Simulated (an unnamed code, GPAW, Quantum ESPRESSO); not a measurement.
## Monolayer T-TaSe2: surface electronic structure

Wanted: the bands by layer, the work function or ionisation potential, and valence spectra of monolayer T-TaSe2. The plain 1×1 cell leaves out the charge-density wave that the real sheet forms. Spin–orbit coupling is left out of the bands unless a step names it.

Main program and level: unnamed code, Quantum ESPRESSO 7.5 and GPAW 26.7.0; DFT, PBEsol, plane-wave PAW, default files, scalar-relativistic, in the first sound run; inputs show where later runs differ.

## (1) The structure

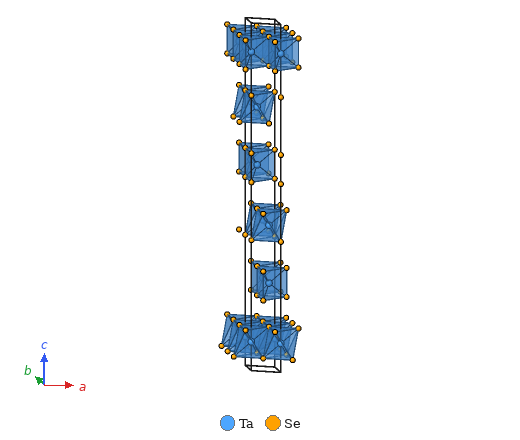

The cell as given, slightly off an axis (tantalum blue, selenium orange). 1×2×1 cells are drawn. This picture shows the conventional cell, with its axes. Bonds to atoms that aren't drawn are left out. Some periodic images of atoms are drawn too.

Coordinates:

```cif
data_structure
_symmetry_space_group_name_H-M 'P 1'
_symmetry_Int_Tables_number 1
_cell_length_a 13.3811
_cell_length_b 13.3811
_cell_length_c 13.3811
_cell_angle_alpha 14.999
_cell_angle_beta 14.999
_cell_angle_gamma 14.999
_cell_volume 139.77
loop_
_atom_site_label
_atom_site_type_symbol
_atom_site_fract_x
_atom_site_fract_y
_atom_site_fract_z
_atom_site_occupancy
Ta1 Ta 0.08320 0.08320 0.08320 1
Ta2 Ta 0.91673 0.91673 0.91673 1
Se3 Se 0.37483 0.37483 0.37483 1
Se4 Se 0.20887 0.20887 0.20887 1
Se5 Se 0.45837 0.45837 0.45837 1
Se6 Se 0.62460 0.62460 0.62460 1
```

## (2) The crystal that the slab is cut from

The crystal itself, as given and without relaxation, is the reference for what the surface changes.

Contents of input.yaml:

```yaml
crystal:
  lattice:
    - [1.7464854479, 1.0083338435, 13.2282987619]
    - [-1.7464854479, 1.0083338435, 13.2282987619]
    - [0.0, -2.016667687, 13.2282987619]
  atoms:
    - { symbol: Ta, position: [0.08319877, 0.08319877, 0.08319877] }
    - { symbol: Ta, position: [0.91673094, 0.91673094, 0.91673094] }
    - { symbol: Se, position: [0.3748264, 0.3748264, 0.3748264] }
    - { symbol: Se, position: [0.20887418, 0.20887418, 0.20887418] }
    - { symbol: Se, position: [0.4583728, 0.4583728, 0.4583728] }
    - { symbol: Se, position: [0.62459692, 0.62459692, 0.62459692] }
kpoints:
  mp_grid: { grid: [8, 8, 8] }
scf:
  occupations: { method: fermi_dirac, width: 0.05 }
  n_extra_bands: 4
hamiltonian:
  xc: pbesol
  pseudopotentials: { kind: paw }
output:
  forces: true
  stress: true
```

On the command line:

```
dft run input.yaml --threads 4 --pin off --max-ram 12288MiB --backend cpu --events-out ev --progress --plain --runs-dir out
```

Numbers of over 12 decimals in the logs are rounded to 6 here.

The program printed:

```text
basis.fft_grid_basis auto: the FFT boxes are laid along the combinations [[1, 0, -1], [0, 1, -1], [0, 0, 1]] of the cell's own vectors, 3.493, 3.493 and 13.381 Å long. The dense box has 24×24×90 points. Along the cell's own vectors, as sized, it would have 90×90×90, 14.06 times as many. Of the 6 symmetry operations that the crystal satisfies within crystal.symmetry.tolerance (time reversal apart; of a slab, those tha [...]
scf.n_extra_bands = 4 over 45 filled bands (N_el = 90.0): the run solves 49 bands
Engine: dft, aarch64-unknown-linux-gnu
Pseudopotentials: kind: paw
Pseudopotential: Ta, paw, valence charge 13, recommended cutoff 420 eV (normal), Ta.paw
Pseudopotential: Se, paw, valence charge 16, recommended cutoff 420 eV (normal), Se.paw
Functional definition: PBEsol
  exchange = pbesol_x
  correlation = pbesol_c
Crystal: 6 atoms, lattice volume = 139.773 Å³
Basis set: ecut = 420 eV, 2721 PW (Γ), FFT grids on a1−a3, a2−a3, a3, exchange–correlation on 48×48×180 points (8 copies of the dense FFT grid, shifted against one another)
Bands: 49, of which v1, the nominal top of the filled ones, is band 45 counted from 1 (44 counted from 0)
Symmetry: 6 space group operations
Space group: R3m (ITA 160), of the structure as read, at distance tolerance 5.2e-5 Å
k-points: 65 of 512 (time reversal used)
Non-local potential: Ta, projectors of the file, l = 0: 3, l = 1: 2, l = 2: 2, l = 3: 1
Non-local potential: Se, projectors of the file, l = 0: 2, l = 1: 2, l = 2: 3, l = 3: 1
PAW form: soft (Blöchl's): semilocal exchange-correlation on the pseudo side does not see the compensation charge
PAW frozen core: Ta, regenerated for the run's functional, and the local potential with it (the file was generated under x = pbe(κ = 0.804, μ = 0.219515), c = pbe(β = 0.066725))
PAW frozen core: Se, regenerated for the run's functional, and the local potential with it (the file was generated under x = pbe(κ = 0.804, μ = 0.219515), c = pbe(β = 0.066725))
PAW one-centre angular grid: Ta, 590 points (default); XC on 64 Gauss nodes
PAW one-centre angular grid: Se, 590 points (default); XC on 64 Gauss nodes
Initial density: superposition of atomic densities (neutral atoms: chi_scale 0, normalization atom), corrected by the library's trained network
Initial wavefunctions: pseudopotential atomic-orbital guess
Functional: x = pbesol(κ = 0.804, μ = 0.123457), c = pbesol(β = 0.046)
SCF iter   1: F=—  HF=-41314.716557 eV  |F-HF|=—  |Δ(HF+E_count)|=         —  Δρ=3.90e-3  dr2=7.92e-2  ethr=1.77e-3  ⟨swp⟩=5.8  Hψ=11648  notcnv=0
preconditioner: auto → LDOS  [metal: Δε(μ)=0.017 eV  Ē_g=6.993 eV  σ=0.050 eV  W_gap=0.09  n_scr=46 (ndim 8)  ℏωp=18.3 eV  f_vac=0.090  D(μ)=5.82/eV (n_scr^D=58)  β→1.0]
SCF iter   2: F=—  HF=-41314.718123 eV  |F-HF|=—  |Δ(HF+E_count)|=   1.57e-3  Δρ=8.96e-4  dr2=2.82e-3  ethr=8.80e-5  ⟨swp⟩=2.8  Hψ=6405  notcnv=0
SCF iter   3: F=—  HF=-41314.717905 eV  |F-HF|=—  |Δ(HF+E_count)|=   2.18e-4  Δρ=5.54e-4  dr2=8.98e-4  ethr=3.13e-6  ⟨swp⟩=2.0  Hψ=5994  notcnv=0
SCF iter   4: F=—  HF=-41314.717192 eV  |F-HF|=—  |Δ(HF+E_count)|=   7.13e-4  Δρ=1.32e-4  dr2=5.17e-5  ethr=9.98e-7  ⟨swp⟩=2.0  Hψ=5988  notcnv=0
SCF iter   5: F=—  HF=-41314.717181 eV  |F-HF|=—  |Δ(HF+E_count)|=   1.04e-5  Δρ=5.59e-5  dr2=9.01e-6  ethr=5.75e-8  ⟨swp⟩=1.5  Hψ=3312  notcnv=0
SCF iter   6: F=—  HF=-41314.717180 eV  |F-HF|=—  |Δ(HF+E_count)|=   1.38e-6  Δρ=1.20e-5  dr2=6.04e-7  ethr=1.00e-8  ⟨swp⟩=2.0  Hψ=4306  notcnv=0
SCF iter   7: F=-41314.717180 eV  HF=-41314.717180 eV  |F-HF|=2.26e-9  |Δ(HF+E_count)|=   8.11e-8  Δρ=4.04e-6  dr2=2.40e-8  ethr=1.11e-10  ⟨swp⟩=5.0  Hψ=12453  notcnv=0
SCF 1 converged in 7 iterations: F = -41314.717180 eV  dr2 = 2.40e-8
  greatest PAW one-centre occupation: 1.000 electrons in one spin orbital (limit 2), on the Se atom at site 5 (counted from 0), in its partial waves of l = 2
SCF converged after 7 iterations
Free energy (F): -41314.717180 eV
Harris-Foulkes:  -41314.717180 eV  (|F-HF|=2.26e-9)
Internal energy: -41314.669692 eV  (E = F + TS)
E sigma→0 (E₀):  -41314.693436 eV
Entropy (-TS):   -0.047488 eV (-7.915 meV/atom)
Fermi energy:    10.402949 eV
--- Per-component energies (eV) ---
  E_band       = -1841.475215
  E_kinetic    = 1204.559661
  E_local      = -11922.875457  (includes V_loc(G=0)·N_el)
  E_nonlocal   = -2337.045563
  E_hartree    = 5686.309058
  E_xc         = -847.118693
  E_vxc        = -799.738286  (∫ρ·V_xc dr)
  E_paw        = -24016.074478  (= ΣΔE_a)
  E_vpaw       = 641.012280  (= ΣTr[D̂ρ^β])
  E_aug_tail   = -0.002067  (compensation charges beyond the density's cutoff)
  E_ewald      = -9086.883247
  E_core_change = 4.461095  (= ΣΔE_core)
  E_smearing   = -0.047488  (= −TS)
  E_closure    = 0.000000  (closes the sum)
  Σ components = -41314.717180   (vs F -41314.717180, Δ=0.00e0)
--- Forces (eV/Å), atoms counted from 1 ---
  atom   1  Ta    -0.00000000    -0.00000000    -0.00287159
  atom   2  Ta     0.00000000    -0.00000000     0.02169471
  atom   3  Se     0.00000000    -0.00000000     0.16836081
  atom   4  Se    -0.00000000     0.00000000    -0.03623743
  atom   5  Se    -0.00000000    -0.00000000    -0.17508276
  atom   6  Se     0.00000000     0.00000000     0.02405974
  max |Σ_I F_I| component: 7.65e-5 eV/Å
--- Stress (GPa, compression-positive) ---
       -3.689224      -0.000000       0.000000
        0.000000      -3.689224       0.000000
        0.000000       0.000000      -1.748426
  P = ⅓ Tr σ = -3.0423 GPa (-30.423 kbar)
```

It took 9.5 s on 4 threads of Arm Neoverse V1, shared host; peak memory 0.64 GiB; 37 s of CPU time.

Reading the cycles: dr2 is the Hartree energy of the density residual (eV), the measure of convergence; HF is the Harris–Foulkes estimate of the energy, which meets the free energy F at convergence.

Numbers from this step:

| Property | Result |
| --- | --- |
| free energy | -41314.7172 eV |
| energy at zero smearing | -41314.6934 eV |
| smearing term TS | 0.04749 eV |
| Fermi energy | 10.40 eV |
| symmetry operations | 6 |
| pressure | -3.042 GPa |

At this lattice the functional leaves a pressure of -3.0 GPa, which narrows the bands against the functional's own equilibrium.

The run ends at a pressure of -3.04 GPa, with forces up to 0.18 eV/Å.

## (3) Relaxation

System of this step: TaSe2. The cell holds 3 atoms: 2 Se and 1 Ta. Its edges and angles: a = 3.493 Å, b = 3.493 Å, c = 18.270 Å, α = 90.0°, β = 90.0°, γ = 120.0°. It derives from TaSe2. How the cell was made: sheets cut from a layered crystal; 1 sheet. Regions: L1, 1 atom (1 Se); L2, 1 atom (1 Ta); L3, 1 atom (1 Se). Vacuum lies along c.

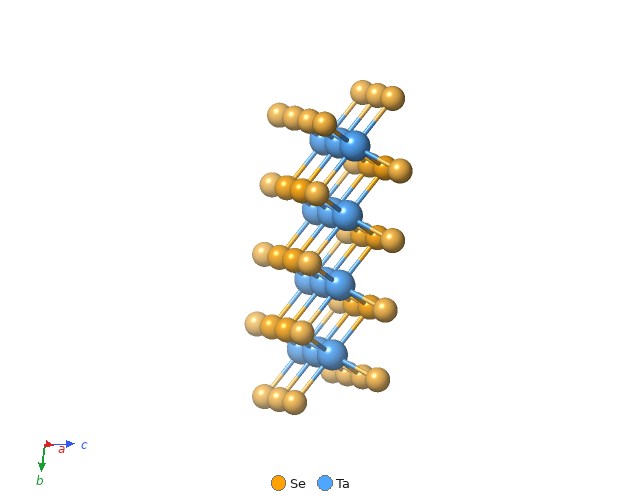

The cell of this step (selenium orange, tantalum blue). 2×3×1 cells are drawn. Some periodic images of atoms are drawn too.

The cut or typed positions aren't at rest, and spectra shift with geometry, so the relaxation comes first. A dispersion term is on.

Contents of input.yaml:

```yaml
crystal:
  lattice:
    - [3.492970896, 0.0, 0.0]
    - [-1.746485448, 3.02500153, 0.0]
    - [0.0, 0.0, 18.2696150586]
  atoms:
    - { symbol: Se, position: [0.666666667, 0.333333333, 0.589482319] }
    - { symbol: Ta, position: [0.0, 0.0, 0.500010014], spin: -0.6 }
    - { symbol: Se, position: [0.333333333, 0.666666667, 0.410517681] }
magnetization:
  spin_polarized: true
kpoints:
  mp_grid: { grid: [12, 12, 1] }
scf:
  occupations: { method: fermi_dirac, width: 0.05 }
  n_extra_bands: 8
hamiltonian:
  xc: pbesol
  pseudopotentials: { kind: paw }
  dispersion: d3bj
output:
  forces: true
  write_potential: true
  volumetric_format: []
relax:
  f_tol: 0.03
  max_steps: 45
```

The program printed:

```text
Warning: the atoms were moved onto the symmetric positions of the space group found under crystal.symmetry.tolerance 1.0e-5 (fractional; no operation is sought that the atoms, as they stand in a round, miss by more than twice it, and no atom is moved by as much as it), and the run uses the moved positions. Before a round's move an operation carried an atom to 2.44e-4 Å from where it should land, the largest such dist [...]
[...]
Crystal: 3 atoms, lattice volume = 193.041 Å³
Basis set: ecut = 420 eV, 3763 PW (Γ), exchange–correlation on 48×48×250 points (8 copies of the dense FFT grid, shifted against one another)
Bands: 31, of which v1, the nominal top of the filled ones, is band 23 counted from 1 (22 counted from 0)
Symmetry: 12 space group operations
[...]
k-points: 19 of 144
[...]
Starting moments: Σ|m| = 0.6 μB on 1 of 3 sites
[...]
iter 1 solved again at ethr=2.42e-3 eV; its pass at ethr=3.10e-3 eV (dr2=1.09e0 eV) is discarded
SCF iter   1: F=—  HF=-20658.437502 eV  |F-HF|=—  |Δ(HF+E_count)|=         —  Δρ=1.18e-2 (↑1.02e-2 ↓1.18e-2)  dr2=1.10e0  dr2_m=1.49e-2  M=-0.247 μB ∫|m|=0.361 μB  β_m=0.30  ethr=2.42e-3  ⟨swp⟩=1.2  Hψ=7246  notcnv=0
[...]
spin=Collinear: LDOS preconditioning applied to the charge; magnetization (m = ρ↑ − ρ↓) channel mixes plain (no charge-response kernel on spin).
SCF iter   2: F=—  HF=-20658.167153 eV  |F-HF|=—  |Δ(HF+E_count)|=   2.70e-1  Δρ=8.17e-3 (↑6.79e-3 ↓8.17e-3)  dr2=4.23e-1  dr2_m=8.90e-3  M=-0.221 μB ∫|m|=0.333 μB  β_m=0.51  ethr=2.42e-3  ⟨swp⟩=2.9  Hψ=1710  notcnv=0  defer=2
[...]
SCF iter   9: F=-20658.054595 eV  HF=-20658.054595 eV  |F-HF|=5.58e-9  |Δ(HF+E_count)|=   1.57e-7  Δρ=1.80e-6 (↑1.80e-6 ↓1.67e-6)  dr2=7.50e-9  dr2_m=4.21e-9  M=-0.000 μB ∫|m|=0.000 μB  ethr=2.84e-10  ⟨swp⟩=7.9  Hψ=7654  notcnv=0
WARN: the starting moments were not kept: the SCF closed with an absolute magnetisation of 8.2e-5 μB, where they sum to 0.6 μB in size (1 site). That is at most 0.1 of that sum. Measured as dr2_m measures the in/out step, that magnetisation stands 6.7e-10 eV from none, at or under the dr2_threshold of 2.3e-5 eV: it is no larger than a step whose dr2_m would equal this threshold. The system may hold no moment; this SC [...]
SCF 1 converged in 9 iterations: F = -20658.054595 eV  dr2 = 7.50e-9
[...]
relax step   1: F+E_penalty+E_count = -20658.05459510 eV  Δ(F+E_penalty+E_count) = +0.000e0 eV  max|allowed force component| = 1.578e-1 eV/Å  Δτ_max = 0.0000 Å  (9 SCF iters, dr2 threshold 2.25e-5 eV, accepted)
[...]
Starting moments: Σ|m| = 0.6 μB on 1 of 3 sites; this step starts from the density that it was given
[...]
SCF iter   6: F=-20658.051322 eV  HF=-20658.051322 eV  |F-HF|=9.98e-9  |Δ(HF+E_count)|=   3.85e-7  Δρ=9.17e-7 (↑9.09e-7 ↓9.17e-7)  dr2=3.69e-9  dr2_m=1.38e-12  M=-0.000 μB ∫|m|=0.000 μB  ethr=8.09e-10  ⟨swp⟩=7.9  Hψ=7521  notcnv=0
the starting moments were not kept: the SCF closed with an absolute magnetisation of 2.9e-6 μB, where they sum to 0.6 μB in size (1 site). That is at most 0.1 of that sum. Measured as dr2_m measures the in/out step, that magnetisation stands 1.1e-12 eV from none, at or under the dr2_threshold of 1.6e-6 eV: it is no larger than a step whose dr2_m would equal this threshold.
SCF 2 converged in 6 iterations: F = -20658.051322 eV  dr2 = 3.69e-9
relax step   2: F+E_penalty+E_count = -20658.05132249 eV  Δ(F+E_penalty+E_count) = +3.273e-3 eV  max|allowed force component| = 2.694e-1 eV/Å  Δτ_max = 0.0304 Å  (6 SCF iters, dr2 threshold 1.56e-6 eV, rejected (line search))
SCF iter   1: F=—  HF=-20658.055846 eV  |F-HF|=—  |Δ(HF+E_count)|=         —  Δρ=2.50e-4 (↑2.50e-4 ↓2.50e-4)  dr2=3.36e-4  dr2_m=1.88e-12  M=-0.000 μB ∫|m|=0.000 μB  β_m=0.65  ethr=7.16e-6  ⟨swp⟩=3.3  Hψ=2957  notcnv=0  defer=78
[...]
SCF iter   6: F=-20658.056401 eV  HF=-20658.056401 eV  |F-HF|=6.50e-9  |Δ(HF+E_count)|=   2.25e-7  Δρ=4.88e-7 (↑4.88e-7 ↓4.88e-7)  dr2=1.12e-9  dr2_m=1.52e-15  M=-0.000 μB ∫|m|=0.000 μB  ethr=9.93e-11  ⟨swp⟩=6.9  Hψ=6933  notcnv=0
[...]
SCF 3 converged in 6 iterations: F = -20658.056401 eV  dr2 = 1.12e-9
relax step   3: F+E_penalty+E_count = -20658.05640097 eV  Δ(F+E_penalty+E_count) = -1.806e-3 eV  max|allowed force component| = 3.001e-3 eV/Å  Δτ_max = 0.0116 Å  (6 SCF iters, accepted)
NSCF: frozen V_eff on 19 k-points
the band table was solved once a step of the walk had ended and its energy, with any forces and stress, was formed, with the checks that follow a solve (7642 applications of the Hamiltonian). They found nothing against the state; the energy, forces and stress were not computed again (output.eigenvalues in the input reference)
WARN: The input density's exchange-correlation potential varies sharply where the density is thin. Do not read a vacuum level from v_tot or v_xc, or from such a field of the output density. On a cell that repeats whose density bears no net charge and no dipole along the vacuum's axis use v_es (v_loc + v_h of the components); under efield.dipole_correction with no amplitude use v_es + v_field, which holds any external [...]
SCF converged after 6 iterations
Magnetization: -0.0000 μB (22.5000 up, 22.5000 down)
Absolute magnetization: 0.0000 μB (∫|ρ↑−ρ↓|, with the PAW one-centre terms)
[...]
Per-site moments (μB) at R_I (Å): [(8.157925725276089e-9, 1.067864), (-6.716026213797981e-8, 1.067864), (8.157925810073055e-9, 1.067864)]
Free energy (F): -20658.056401 eV
[...]
Internal energy: -20658.044196 eV  (E = F + TS)
E sigma→0 (E₀):  -20658.050299 eV
Entropy (-TS):   -0.012205 eV (-4.068 meV/atom)
Fermi energy:    0.896488 eV
[...]
--- Forces (eV/Å), atoms counted from 1 ---
  atom   1  Se     0.00000000     0.00000000     0.00300144
  atom   2  Ta     0.00000000     0.00000000     0.00000000
  atom   3  Se     0.00000000    -0.00000000    -0.00300144
  max |Σ_I F_I| component: 2.31e-18 eV/Å
--- Band table (eV; the first three rows and the last of 38) ---
  k-point 0 ↑: bands = [... 19 lower, -1.5126, 0.7330, 0.7330, 1.0036, 1.0036, 1.1040, 4.7478, 4.9330, ... 4 higher]
  k-point 1 ↑: bands = [... 19 lower, -1.2123, -0.2729, 0.1696, 0.9888, 1.5685, 1.6000, 4.4117, 4.8753, ... 4 higher]
  k-point 2 ↑: bands = [... 19 lower, -1.6643, -0.9138, -0.3841, 0.7518, 2.0151, 2.1185, 3.8976, 4.8178, ... 4 higher]
  k-point 18 ↓: bands = [... 19 lower, -2.4589, -2.4589, -2.4420, 2.1166, 2.3867, 2.3867, 4.8890, 4.8890, ... 4 higher]
--- Relaxed structure (3 steps of the walk, 2 accepted, 0 SCFs on fresh bases) ---
  F+E_penalty+E_count = -20658.05640097 eV   max|allowed force component| = 3.001e-3 eV/Å
  atoms:
    - { symbol: Se, position: [0.666667, 0.333333, 0.588850] }
    - { symbol: Ta, position: [0, 0, 0.500003] }
    - { symbol: Se, position: [0.333333, 0.666667, 0.411157] }
```

Elapsed: 9.5 s, on 4 threads; peak memory 0.63 GiB; 36 s of CPU time.

The steps of the relaxation:

```
step  energy less that of the first step (eV)  largest force component (eV/Å)
   1                                   0.0000                          0.1578
   2                                   0.0033                          0.2694
   3                                  -0.0018                          0.0030
```

Relaxation step 2 was tried and not accepted.

The run keeps the 12 symmetry operations that it works with, so distortions that break them were not tested.

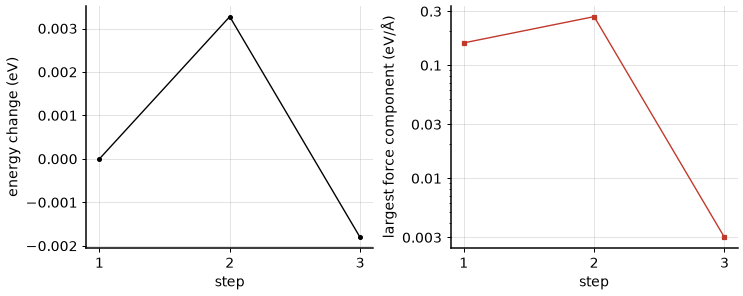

Energy and largest force along the relaxation.

The atoms that moved most (Å):

```
atom     dx     dy      dz  length
 Se3  0.000  0.000   0.012   0.012
 Se1  0.000  0.000  -0.012   0.012
```

Final coordinates:

```xyz
3
Lattice="3.4930 0.0000 0.0000 -1.7465 3.0250 0.0000 0.0000 0.0000 18.2696" Properties=species:S:1:pos:R:3
Se    1.7465    1.0083   10.7581
Ta    0.0000    0.0000    9.1349
Se    0.0000    2.0167    7.5117
```

This step gave:

```yaml
free_energy: -20658.0564 eV
energy_at_zero_smearing: -20658.0503 eV
smearing_term_ts: 0.01220 eV
fermi_energy: 0.8965 eV
symmetry_operations: 12
work_function_upper_face: 4.702 eV
work_function_lower_face: 4.702 eV
```

The relaxation ends 0.6 meV an atom lower, with a largest force component of 0.0030 eV/Å. No moment survives the cycle: this start ends non-magnetic.

(Part 1 of 8 ends here.)

[Logs are printed without paths, hosts, clocks, repeated set-up lines and the standing remarks that a program may print on its own settings, such as how far it seeks lower states.]

[Hosts, paths, dates, database ids (printed as entryN), source tags and the programs' standing remarks are cut or masked in the printed files.]

[Maps of the electrostatic potential energy from the unnamed code leave out the sawtooth potential of an applied field or a dipole correction, so their vacuum need not be flat; work functions include it.]
